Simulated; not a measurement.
# Geometry relaxation, with input and output: FeP (part 1 of 2)

System: FeP (Pnma, 8 atoms in the cell).
Method: DFT PBE, scalar-relativistic, plane waves, PAW, spin-polarised.

The structure derives from an entry of the Crystallography Open Database. Figures and captions count atoms from 1; the log counts them from 0 in places.

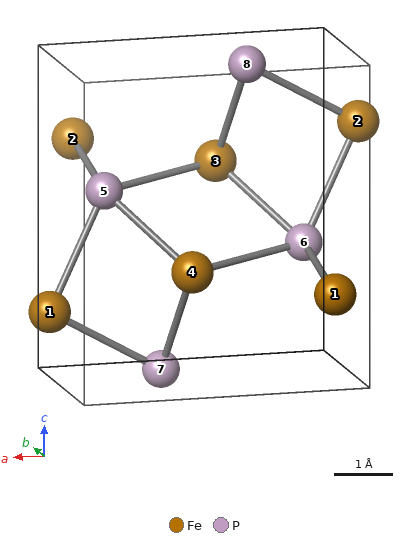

**Figure 1.** The structure as given in the input (ball-and-stick view of the cell of the calculation, seen at an oblique angle; atoms are numbered from 1 in the order of the input).

Input:
```yaml
crystal:
  lattice:
    - [5.1927485195, 0.0, 0.0]
    - [0.0, 3.0697555134, 0.0]
    - [0.0, 0.0, 5.8066091185]
  atoms:
    - { symbol: Fe, position: [0.9999387165, 0.75, 0.2020612185], spin: 0.72 }
    - { symbol: Fe, position: [6.12871e-05, 0.25, 0.7979387813], spin: -0.72 }
    - { symbol: Fe, position: [0.5000612835, 0.25, 0.7020612185], spin: 0.72 }
    - { symbol: Fe, position: [0.4999387129, 0.75, 0.2979387813], spin: -0.72 }
    - { symbol: P, position: [0.8088856285, 0.75, 0.567211417] }
    - { symbol: P, position: [0.1911143738, 0.25, 0.4327885832] }
    - { symbol: P, position: [0.6911143715, 0.25, 0.067211417] }
    - { symbol: P, position: [0.3088856262, 0.75, 0.9327885832] }
basis:
  ecutwfc: 420
  ecutrho_ratio: 4
kpoints:
  mp_grid: { grid: [8, 12, 6] }
hamiltonian:
  xc: pbe
scf:
  occupations: { method: gaussian, width: 0.05 }
output:
  forces: true
  stress: true
  eigenvalues: true
  populations: true
magnetization:
  spin_polarized: true
relax:
  f_tol: 0.01
  max_steps: 40
  cell: { stress_tol: 0.1, fix: [volume] }
```

Run as:
```bash
dft run input.yaml --threads 4 --pin off --max-ram 10240MiB --backend cpu --events-out ev --progress --plain --runs-dir out
```

The program's output:
```
Engine: dft, aarch64-unknown-linux-gnu
Pseudopotentials: kind: paw
Pseudopotential: Fe, paw, valence charge 16, recommended cutoff 420 eV (normal), Fe.paw
Pseudopotential: P, paw, valence charge 5, recommended cutoff 420 eV (normal), P.paw
Functional definition: PBE
  parameter kappa = 0.804
  parameter beta = 0.06672455060314922
  exchange = pbe_x(kappa = kappa, mu = beta*pi^2/3)
  correlation = pbe_c(beta = beta)
Crystal: 8 atoms, lattice volume = 92.560 Å³
Basis set: ecut = 420 eV, 1785 PW (Γ), exchange–correlation on 72×48×80 points (8 copies of the dense FFT grid, shifted against one another)
Bands: 53, of which v1, the nominal top of the filled ones, is band 42 counted from 1 (41 counted from 0)
Symmetry: 4 space group operations
Space group: Pmn21 (ITA 31), of the structure as read, at distance tolerance 4.5e-5 Å
Magnetic group: BNS 62.445 (UNI 543), of the structure as read, at distance tolerance 4.5e-5 Å
k-points: 140 of 576 (time reversal used)
Non-local potential: Fe, projectors of the file, l = 0: 3, l = 1: 2, l = 2: 3, l = 3: 1
Non-local potential: P, projectors of the file, l = 0: 2, l = 1: 2, l = 2: 2
PAW form: soft (Blöchl's): semilocal exchange-correlation on the pseudo side does not see the compensation charge
PAW one-centre angular grid: Fe, 590 points (default); XC on 64 Gauss nodes
PAW one-centre angular grid: P, 110 points (default); XC on 64 Gauss nodes
Initial density: superposition of atomic densities (chi_scale 0.1, normalization cell)
Starting moments: Σ|m| = 2.88 μB on 4 of 8 sites
Starting magnetic order: antiferromagnet; an inversion exchanges its spin sublattices: spin-degenerate at every k-point
Initial wavefunctions: pseudopotential atomic-orbital guess
Functional: x = pbe(κ = 0.804, μ = 0.2195149727645171), c = pbe(β = 0.06672455060314922)
SCF iter   1: F=—  HF=-20945.042057 eV  |F-HF|=—  |Δ(HF+E_count)|=         —  Δρ=4.76e-2 (↑4.76e-2 ↓4.76e-2)  dr2=4.11e0  dr2_m=2.26e-1  M=-0.000 μB ∫|m|=3.014 μB  β_m=0.30  ethr=3.10e-3  ⟨swp⟩=6.3  Hψ=56199  notcnv=0  defer=37
Mixer restart at iter 1: flushing history
preconditioner: auto → Kerker (q_TF=auto, 2.685 Å⁻¹)  [metal: Δε(μ)=0.016 eV  Ē_g=7.160 eV  σ=0.050 eV  W_gap=0.18  n_scr=38 (ndim 8)  ℏωp=27.8 eV  f_vac=0.000  D(μ)=2.85/eV (n_scr^D=16)]
spin=Collinear: Kerker preconditioning applied to the charge; magnetization (m = ρ↑ − ρ↓) channel mixes plain (no charge-response kernel on spin).
SCF iter   2: F=—  HF=-20944.093865 eV  |F-HF|=—  |Δ(HF+E_count)|=   9.48e-1  Δρ=2.34e-2 (↑2.34e-2 ↓2.34e-2)  dr2=9.01e-1  dr2_m=1.40e-1  M=-0.000 μB ∫|m|=3.077 μB  β_m=0.37  ethr=3.10e-3  ⟨swp⟩=2.0  Hψ=21827  notcnv=0  defer=1226
SCF iter   3: F=—  HF=-20946.532271 eV  |F-HF|=—  |Δ(HF+E_count)|=    2.44e0  Δρ=1.78e-2 (↑1.78e-2 ↓1.78e-2)  dr2=9.43e-1  dr2_m=6.34e-2  M=-0.000 μB ∫|m|=3.097 μB  β_m=0.68  ethr=1.07e-3  ⟨swp⟩=2.0  Hψ=16660  notcnv=0  defer=1226
SCF iter   4: F=—  HF=-20949.741819 eV  |F-HF|=—  |Δ(HF+E_count)|=    3.21e0  Δρ=9.43e-3 (↑9.43e-3 ↓9.43e-3)  dr2=5.20e-1  dr2_m=4.47e-4  M=-0.000 μB ∫|m|=3.115 μB  β_m=0.84  ethr=1.07e-3  ⟨swp⟩=3.0  Hψ=25764  notcnv=0  defer=1226
SCF iter   5: F=—  HF=-20949.628332 eV  |F-HF|=—  |Δ(HF+E_count)|=   1.13e-1  Δρ=8.36e-3 (↑8.35e-3 ↓8.36e-3)  dr2=2.03e-1  dr2_m=2.84e-4  M=0.000 μB ∫|m|=3.092 μB  β_m=0.92  ethr=6.20e-4  ⟨swp⟩=2.8  Hψ=26519  notcnv=0  defer=1272
SCF iter   6: F=—  HF=-20949.679070 eV  |F-HF|=—  |Δ(HF+E_count)|=         —  Δρ=4.07e-3 (↑4.07e-3 ↓4.06e-3)  dr2=5.20e-2  dr2_m=2.27e-5  M=-0.000 μB ∫|m|=3.109 μB  β_m=0.92  ethr=2.42e-4  ⟨swp⟩=2.0  Hψ=19582  notcnv=0  defer=1272
Mixer restart at iter 6: flushing history
SCF iter   7: F=—  HF=-20949.695756 eV  |F-HF|=—  |Δ(HF+E_count)|=   1.67e-2  Δρ=5.72e-3 (↑5.72e-3 ↓5.69e-3)  dr2=7.15e-2  dr2_m=8.08e-4  M=0.000 μB ∫|m|=3.142 μB  β_m=0.62  ethr=6.19e-5  ⟨swp⟩=2.8  Hψ=28041  notcnv=0  defer=1272
SCF iter   8: F=—  HF=-20949.680439 eV  |F-HF|=—  |Δ(HF+E_count)|=   1.53e-2  Δρ=1.50e-3 (↑1.50e-3 ↓1.50e-3)  dr2=3.97e-3  dr2_m=1.14e-4  M=0.000 μB ∫|m|=3.131 μB  β_m=0.83  ethr=6.19e-5  ⟨swp⟩=2.2  Hψ=23701  notcnv=0  defer=1278
SCF iter   9: F=—  HF=-20949.679722 eV  |F-HF|=—  |Δ(HF+E_count)|=   7.17e-4  Δρ=6.81e-4 (↑6.81e-4 ↓6.70e-4)  dr2=1.12e-3  dr2_m=7.64e-6  M=0.000 μB ∫|m|=3.129 μB  β_m=0.91  ethr=4.73e-6  ⟨swp⟩=2.4  Hψ=23045  notcnv=0  defer=1278
SCF iter  10: F=—  HF=-20949.679644 eV  |F-HF|=—  |Δ(HF+E_count)|=   7.83e-5  Δρ=1.03e-4 (↑8.14e-5 ↓1.03e-4)  dr2=2.44e-5  dr2_m=1.21e-7  M=-0.000 μB ∫|m|=3.127 μB  β_m=0.79  ethr=1.33e-6  ⟨swp⟩=2.1  Hψ=19698  notcnv=0  defer=1278
SCF iter  11: F=—  HF=-20949.679643 eV  |F-HF|=—  |Δ(HF+E_count)|=   1.53e-6  Δρ=6.47e-5 (↑6.47e-5 ↓6.27e-5)  dr2=1.12e-5  dr2_m=1.81e-8  M=0.000 μB ∫|m|=3.127 μB  β_m=0.63  ethr=2.91e-8  ⟨swp⟩=2.0  Hψ=26308  notcnv=0  defer=1278
SCF iter  12: F=—  HF=-20949.679642 eV  |F-HF|=—  |Δ(HF+E_count)|=   3.76e-7  Δρ=2.90e-5 (↑2.90e-5 ↓2.76e-5)  dr2=2.24e-6  dr2_m=3.44e-9  M=0.000 μB ∫|m|=3.127 μB  β_m=0.82  ethr=1.33e-8  ⟨swp⟩=2.0  Hψ=16639  notcnv=0  defer=1278
SCF iter  13: F=—  HF=-20949.679642 eV  |F-HF|=—  |Δ(HF+E_count)|=   6.26e-8  Δρ=1.20e-5 (↑1.20e-5 ↓1.11e-5)  dr2=4.53e-7  dr2_m=3.23e-10  M=0.000 μB ∫|m|=3.127 μB  β_m=0.88  ethr=2.66e-9  ⟨swp⟩=2.3  Hψ=19287  notcnv=0  defer=1278
SCF iter  14: F=—  HF=-20949.679642 eV  |F-HF|=—  |Δ(HF+E_count)|=   1.46e-8  Δρ=2.22e-6 (↑2.22e-6 ↓1.87e-6)  dr2=1.81e-8  dr2_m=3.93e-11  M=-0.000 μB ∫|m|=3.127 μB  β_m=0.85  ethr=5.40e-10  ⟨swp⟩=2.0  Hψ=18022  notcnv=0  defer=1278
SCF iter  15: F=-20949.679642 eV  HF=-20949.679642 eV  |F-HF|=7.49e-8  |Δ(HF+E_count)|=   1.95e-9  Δρ=4.57e-6 (↑4.38e-6 ↓4.57e-6)  dr2=7.88e-8  dr2_m=6.76e-11  M=0.000 μB ∫|m|=3.127 μB  ethr=2.16e-11  ⟨swp⟩=8.2  Hψ=59276  notcnv=0
SCF 1 converged in 15 iterations: F = -20949.679642 eV  dr2 = 7.88e-8
  greatest PAW one-centre occupation: 1.001 electrons in one spin orbital (limit 2), on the Fe atom at site 2 (counted from 0), in its partial waves of l = 1
relax step   1: F+E_penalty+E_count = -20949.67964220 eV  Δ(F+E_penalty+E_count) = +0.000e0 eV  max|allowed force component| = 4.783e-2 eV/Å  Δτ_max = 0.0000 Å  P = -4.034 GPa  Ω = 92.560 Å³  fix = [volume]  reactions: volume -4.034 GPa  (15 SCF iters, dr2 threshold 1.00e-7 eV, accepted)
Initial density: handed on by an earlier stage of this run
Starting moments: Σ|m| = 2.88 μB on 4 of 8 sites; this step starts from the density that it was given
Initial wavefunctions: those handed on with the density
iter 1 solved again at ethr=4.33e-7 eV; its pass at ethr=3.10e-3 eV (dr2=3.64e-4 eV) is discarded
SCF iter   1: F=—  HF=-20949.681145 eV  |F-HF|=—  |Δ(HF+E_count)|=         —  Δρ=4.97e-4 (↑4.97e-4 ↓4.97e-4)  dr2=3.71e-4  dr2_m=6.14e-5  M=-0.000 μB ∫|m|=3.126 μB  β_m=0.65  ethr=4.33e-7  ⟨swp⟩=2.2  Hψ=61799  notcnv=0
preconditioner: auto → Kerker (q_TF=auto, 2.191 Å⁻¹)  [metal: Δε(μ)=0.009 eV  Ē_g=6.938 eV  σ=0.050 eV  W_gap=0.10  n_scr=12 (ndim 8)  ℏωp=27.8 eV  f_vac=0.000  D(μ)=1.38/eV (n_scr^D=8)]
spin=Collinear: Kerker preconditioning applied to the charge; magnetization (m = ρ↑ − ρ↓) channel mixes plain (no charge-response kernel on spin).
SCF iter   2: F=—  HF=-20949.681114 eV  |F-HF|=—  |Δ(HF+E_count)|=   3.12e-5  Δρ=2.25e-4 (↑2.25e-4 ↓2.25e-4)  dr2=8.23e-5  dr2_m=9.91e-6  M=-0.000 μB ∫|m|=3.127 μB  β_m=0.54  ethr=4.33e-7  ⟨swp⟩=2.2  Hψ=22070  notcnv=0
SCF iter   3: F=—  HF=-20949.681132 eV  |F-HF|=—  |Δ(HF+E_count)|=   1.81e-5  Δρ=1.08e-4 (↑1.08e-4 ↓1.08e-4)  dr2=1.97e-5  dr2_m=3.57e-6  M=-0.000 μB ∫|m|=3.125 μB  β_m=0.57  ethr=9.80e-8  ⟨swp⟩=2.6  Hψ=26011  notcnv=0
SCF iter   4: F=—  HF=-20949.681132 eV  |F-HF|=—  |Δ(HF+E_count)|=   4.26e-7  Δρ=4.10e-5 (↑4.10e-5 ↓4.10e-5)  dr2=4.09e-6  dr2_m=4.60e-7  M=-0.000 μB ∫|m|=3.124 μB  β_m=0.79  ethr=2.34e-8  ⟨swp⟩=2.0  Hψ=21010  notcnv=0
SCF iter   5: F=—  HF=-20949.681137 eV  |F-HF|=—  |Δ(HF+E_count)|=   5.00e-6  Δρ=2.09e-5 (↑2.09e-5 ↓2.02e-5)  dr2=2.53e-7  dr2_m=3.15e-7  M=-0.000 μB ∫|m|=3.123 μB  β_m=0.89  ethr=4.86e-9  ⟨swp⟩=2.0  Hψ=22138  notcnv=0
SCF iter   6: F=—  HF=-20949.681137 eV  |F-HF|=—  |Δ(HF+E_count)|=   1.33e-7  Δρ=1.37e-5 (↑1.26e-5 ↓1.37e-5)  dr2=3.66e-7  dr2_m=2.31e-8  M=0.000 μB ∫|m|=3.122 μB  β_m=0.95  ethr=3.01e-10  ⟨swp⟩=2.9  Hψ=27519  notcnv=0
SCF iter   7: F=-20949.681137 eV  HF=-20949.681137 eV  |F-HF|=3.67e-7  |Δ(HF+E_count)|=   5.43e-8  Δρ=1.01e-5 (↑1.01e-5 ↓9.93e-6)  dr2=3.61e-7  dr2_m=2.02e-10  M=0.000 μB ∫|m|=3.122 μB  ethr=3.01e-10  ⟨swp⟩=2.0  Hψ=50479  notcnv=0
SCF 2 converged in 7 iterations: F = -20949.681137 eV  dr2 = 3.61e-7
relax step   2: F+E_penalty+E_count = -20949.68113662 eV  Δ(F+E_penalty+E_count) = -1.494e-3 eV  max|allowed force component| = 2.590e-2 eV/Å  Δτ_max = 0.0036 Å  P = -3.826 GPa  Ω = 92.560 Å³  energy of the carried Pulay correction = +1.229e-17 eV  fix = [volume]  reactions: volume -3.826 GPa  (7 SCF iters, dr2 threshold 7.92e-7 eV, accepted)
iter 1 solved again at ethr=7.16e-8 eV; its pass at ethr=3.10e-3 eV (dr2=6.01e-5 eV) is discarded
SCF iter   1: F=—  HF=-20949.681327 eV  |F-HF|=—  |Δ(HF+E_count)|=         —  Δρ=2.76e-4 (↑2.76e-4 ↓2.75e-4)  dr2=5.97e-5  dr2_m=2.11e-5  M=-0.000 μB ∫|m|=3.121 μB  β_m=0.65  ethr=7.16e-8  ⟨swp⟩=2.1  Hψ=60075  notcnv=0
preconditioner: auto → Kerker (q_TF=auto, 2.190 Å⁻¹)  [metal: Δε(μ)=0.008 eV  Ē_g=6.938 eV  σ=0.050 eV  W_gap=0.09  n_scr=12 (ndim 8)  ℏωp=27.8 eV  f_vac=0.000  D(μ)=1.38/eV (n_scr^D=8)]
spin=Collinear: Kerker preconditioning applied to the charge; magnetization (m = ρ↑ − ρ↓) channel mixes plain (no charge-response kernel on spin).
SCF iter   2: F=—  HF=-20949.681330 eV  |F-HF|=—  |Δ(HF+E_count)|=   2.40e-6  Δρ=1.13e-4 (↑1.13e-4 ↓1.12e-4)  dr2=1.28e-5  dr2_m=3.08e-6  M=0.000 μB ∫|m|=3.122 μB  β_m=0.57  ethr=7.11e-8  ⟨swp⟩=3.0  Hψ=26754  notcnv=0
SCF iter   3: F=—  HF=-20949.681335 eV  |F-HF|=—  |Δ(HF+E_count)|=   5.31e-6  Δρ=5.25e-5 (↑5.25e-5 ↓5.15e-5)  dr2=2.87e-6  dr2_m=7.66e-7  M=-0.000 μB ∫|m|=3.121 μB  β_m=0.61  ethr=1.53e-8  ⟨swp⟩=2.0  Hψ=24497  notcnv=0
SCF iter   4: F=—  HF=-20949.681335 eV  |F-HF|=—  |Δ(HF+E_count)|=   3.17e-7  Δρ=1.55e-5 (↑1.44e-5 ↓1.55e-5)  dr2=6.32e-7  dr2_m=4.39e-8  M=0.000 μB ∫|m|=3.121 μB  β_m=0.80  ethr=3.41e-9  ⟨swp⟩=2.9  Hψ=26562  notcnv=0
SCF iter   5: F=—  HF=-20949.681336 eV  |F-HF|=—  |Δ(HF+E_count)|=   6.28e-7  Δρ=9.58e-6 (↑9.58e-6 ↓5.80e-6)  dr2=1.00e-7  dr2_m=3.41e-8  M=-0.000 μB ∫|m|=3.120 μB  β_m=0.90  ethr=7.53e-10  ⟨swp⟩=2.0  Hψ=22071  notcnv=0
SCF iter   6: F=—  HF=-20949.681336 eV  |F-HF|=—  |Δ(HF+E_count)|=   9.44e-8  Δρ=1.10e-5 (↑5.36e-6 ↓1.10e-5)  dr2=1.39e-7  dr2_m=7.93e-9  M=0.000 μB ∫|m|=3.120 μB  β_m=0.73  ethr=1.19e-10  ⟨swp⟩=2.3  Hψ=26486  notcnv=0
SCF iter   7: F=—  HF=-20949.681336 eV  |F-HF|=—  |Δ(HF+E_count)|=   4.73e-8  Δρ=3.18e-6 (↑3.18e-6 ↓2.27e-6)  dr2=1.63e-8  dr2_m=1.57e-9  M=-0.000 μB ∫|m|=3.120 μB  β_m=0.83  ethr=1.19e-10  ⟨swp⟩=2.0  Hψ=24946  notcnv=0
SCF iter   8: F=-20949.681336 eV  HF=-20949.681336 eV  |F-HF|=7.51e-9  |Δ(HF+E_count)|=   8.91e-9  Δρ=1.35e-6 (↑1.30e-6 ↓1.35e-6)  dr2=7.68e-9  dr2_m=1.20e-11  M=0.000 μB ∫|m|=3.120 μB  ethr=1.94e-11  ⟨swp⟩=2.0  Hψ=46876  notcnv=0
SCF 3 converged in 8 iterations: F = -20949.681336 eV  dr2 = 7.68e-9
relax step   3: F+E_penalty+E_count = -20949.68133604 eV  Δ(F+E_penalty+E_count) = -1.994e-4 eV  max|allowed force component| = 1.552e-2 eV/Å  Δτ_max = 0.0018 Å  P = -3.755 GPa  Ω = 92.560 Å³  fix = [volume]  reactions: volume -3.755 GPa  (8 SCF iters, dr2 threshold 4.19e-8 eV, accepted)
iter 1 solved again at ethr=3.22e-7 eV; its pass at ethr=3.10e-3 eV (dr2=2.71e-4 eV) is discarded
SCF iter   1: F=—  HF=-20949.681298 eV  |F-HF|=—  |Δ(HF+E_count)|=         —  Δρ=6.32e-4 (↑6.32e-4 ↓6.32e-4)  dr2=2.72e-4  dr2_m=1.14e-4  M=-0.000 μB ∫|m|=3.116 μB  β_m=0.65  ethr=3.22e-7  ⟨swp⟩=2.6  Hψ=57760  notcnv=0
preconditioner: auto → Kerker (q_TF=auto, 2.190 Å⁻¹)  [metal: Δε(μ)=0.007 eV  Ē_g=6.938 eV  σ=0.050 eV  W_gap=0.08  n_scr=12 (ndim 8)  ℏωp=27.8 eV  f_vac=0.000  D(μ)=1.35/eV (n_scr^D=8)]
spin=Collinear: Kerker preconditioning applied to the charge; magnetization (m = ρ↑ − ρ↓) channel mixes plain (no charge-response kernel on spin).
SCF iter   2: F=—  HF=-20949.681346 eV  |F-HF|=—  |Δ(HF+E_count)|=   4.77e-5  Δρ=2.34e-4 (↑2.34e-4 ↓2.34e-4)  dr2=4.65e-5  dr2_m=1.68e-5  M=0.000 μB ∫|m|=3.115 μB  β_m=0.65  ethr=3.22e-7  ⟨swp⟩=2.0  Hψ=26594  notcnv=0
SCF iter   3: F=—  HF=-20949.681358 eV  |F-HF|=—  |Δ(HF+E_count)|=   1.15e-5  Δρ=4.66e-5 (↑4.66e-5 ↓4.63e-5)  dr2=2.11e-6  dr2_m=9.64e-7  M=-0.000 μB ∫|m|=3.113 μB  β_m=0.69  ethr=5.53e-8  ⟨swp⟩=2.0  Hψ=25991  notcnv=0
SCF iter   4: F=—  HF=-20949.681357 eV  |F-HF|=—  |Δ(HF+E_count)|=   5.54e-7  Δρ=2.34e-5 (↑2.32e-5 ↓2.34e-5)  dr2=1.06e-6  dr2_m=1.03e-7  M=0.000 μB ∫|m|=3.113 μB  β_m=0.67  ethr=2.52e-9  ⟨swp⟩=2.0  Hψ=25959  notcnv=0
SCF iter   5: F=—  HF=-20949.681357 eV  |F-HF|=—  |Δ(HF+E_count)|=   2.02e-7  Δρ=1.01e-5 (↑1.01e-5 ↓1.01e-5)  dr2=1.96e-8  dr2_m=8.03e-8  M=0.000 μB ∫|m|=3.113 μB  β_m=0.83  ethr=1.26e-9  ⟨swp⟩=3.0  Hψ=25877  notcnv=0
SCF iter   6: F=-20949.681357 eV  HF=-20949.681357 eV  |F-HF|=1.32e-8  |Δ(HF+E_count)|=   1.43e-9  Δρ=3.01e-6 (↑2.41e-6 ↓3.01e-6)  dr2=1.42e-8  dr2_m=2.02e-9  M=-0.000 μB ∫|m|=3.112 μB  ethr=1.79e-11  ⟨swp⟩=2.0  Hψ=50131  notcnv=0
SCF 4 converged in 6 iterations: F = -20949.681357 eV  dr2 = 1.42e-8
  greatest PAW one-centre occupation: 1.001 electrons in one spin orbital (limit 2), on the Fe atom at site 3 (counted from 0), in its partial waves of l = 1
relax step   4: F+E_penalty+E_count = -20949.68135694 eV  Δ(F+E_penalty+E_count) = -2.090e-5 eV  max|allowed force component| = 1.063e-2 eV/Å  Δτ_max = 0.0041 Å  P = -3.744 GPa  Ω = 92.560 Å³  energy of the carried Pulay correction = +1.229e-17 eV  fix = [volume]  reactions: volume -3.744 GPa  (6 SCF iters, dr2 threshold 1.51e-8 eV, accepted)
iter 1 solved again at ethr=5.24e-8 eV; its pass at ethr=3.10e-3 eV (dr2=4.40e-5 eV) is discarded
SCF iter   1: F=—  HF=-20949.681421 eV  |F-HF|=—  |Δ(HF+E_count)|=         —  Δρ=2.33e-4 (↑2.33e-4 ↓2.33e-4)  dr2=4.56e-5  dr2_m=1.49e-5  M=-0.000 μB ∫|m|=3.114 μB  β_m=0.65  ethr=5.24e-8  ⟨swp⟩=2.3  Hψ=60234  notcnv=0
preconditioner: auto → Kerker (q_TF=auto, 2.190 Å⁻¹)  [metal: Δε(μ)=0.007 eV  Ē_g=6.938 eV  σ=0.050 eV  W_gap=0.08  n_scr=12 (ndim 8)  ℏωp=27.8 eV  f_vac=0.000  D(μ)=1.36/eV (n_scr^D=8)]
spin=Collinear: Kerker preconditioning applied to the charge; magnetization (m = ρ↑ − ρ↓) channel mixes plain (no charge-response kernel on spin).
SCF iter   2: F=—  HF=-20949.681425 eV  |F-HF|=—  |Δ(HF+E_count)|=   3.67e-6  Δρ=8.77e-5 (↑8.77e-5 ↓8.77e-5)  dr2=7.68e-6  dr2_m=2.40e-6  M=-0.000 μB ∫|m|=3.115 μB  β_m=0.65  ethr=5.24e-8  ⟨swp⟩=2.0  Hψ=26616  notcnv=0
SCF iter   3: F=—  HF=-20949.681426 eV  |F-HF|=—  |Δ(HF+E_count)|=   8.69e-7  Δρ=1.50e-5 (↑1.46e-5 ↓1.50e-5)  dr2=2.40e-7  dr2_m=9.89e-8  M=0.000 μB ∫|m|=3.115 μB  β_m=0.74  ethr=9.15e-9  ⟨swp⟩=2.2  Hψ=23038  notcnv=0
SCF iter   4: F=—  HF=-20949.681426 eV  |F-HF|=—  |Δ(HF+E_count)|=   4.04e-8  Δρ=1.30e-5 (↑1.30e-5 ↓1.24e-5)  dr2=2.35e-7  dr2_m=4.77e-8  M=0.000 μB ∫|m|=3.116 μB  β_m=0.66  ethr=2.85e-10  ⟨swp⟩=2.0  Hψ=26622  notcnv=0
SCF iter   5: F=—  HF=-20949.681426 eV  |F-HF|=—  |Δ(HF+E_count)|=   3.12e-8  Δρ=2.54e-6 (↑2.54e-6 ↓2.47e-6)  dr2=3.06e-9  dr2_m=3.57e-9  M=0.000 μB ∫|m|=3.116 μB  β_m=0.79  ethr=2.80e-10  ⟨swp⟩=2.0  Hψ=23847  notcnv=0
SCF iter   6: F=-20949.681426 eV  HF=-20949.681426 eV  |F-HF|=2.27e-8  |Δ(HF+E_count)|=   7.23e-9  Δρ=2.46e-6 (↑2.46e-6 ↓2.24e-6)  dr2=2.38e-8  dr2_m=7.73e-11  M=-0.000 μB ∫|m|=3.116 μB  ethr=3.65e-12  ⟨swp⟩=1.1  Hψ=42583  notcnv=0
SCF 5 converged in 6 iterations: F = -20949.681426 eV  dr2 = 2.38e-8
relax step   5: F+E_penalty+E_count = -20949.68142585 eV  Δ(F+E_penalty+E_count) = -6.890e-5 eV  max|allowed force component| = 6.359e-4 eV/Å  Δτ_max = 0.0014 Å  P = -3.735 GPa  Ω = 92.560 Å³  energy of the carried Pulay correction = +1.229e-17 eV  fix = [volume]  reactions: volume -3.735 GPa  (6 SCF iters, dr2 threshold 4.42e-8 eV, accepted)
Initial wavefunctions: pseudopotential atomic-orbital guess (no wavefunctions were taken with the density)
iter 1 solved again at ethr=1.07e-7 eV; its pass at ethr=3.10e-3 eV (dr2=9.01e-5 eV) is discarded
```

A run of the PBE fixed-volume relaxation behind this (8 atoms in its input) needed 3.8 min of wall time on 4 threads of Arm Neoverse V2, with a peak memory of 1.2 GiB. The host was shared, so the time is rough. The program was a development build.
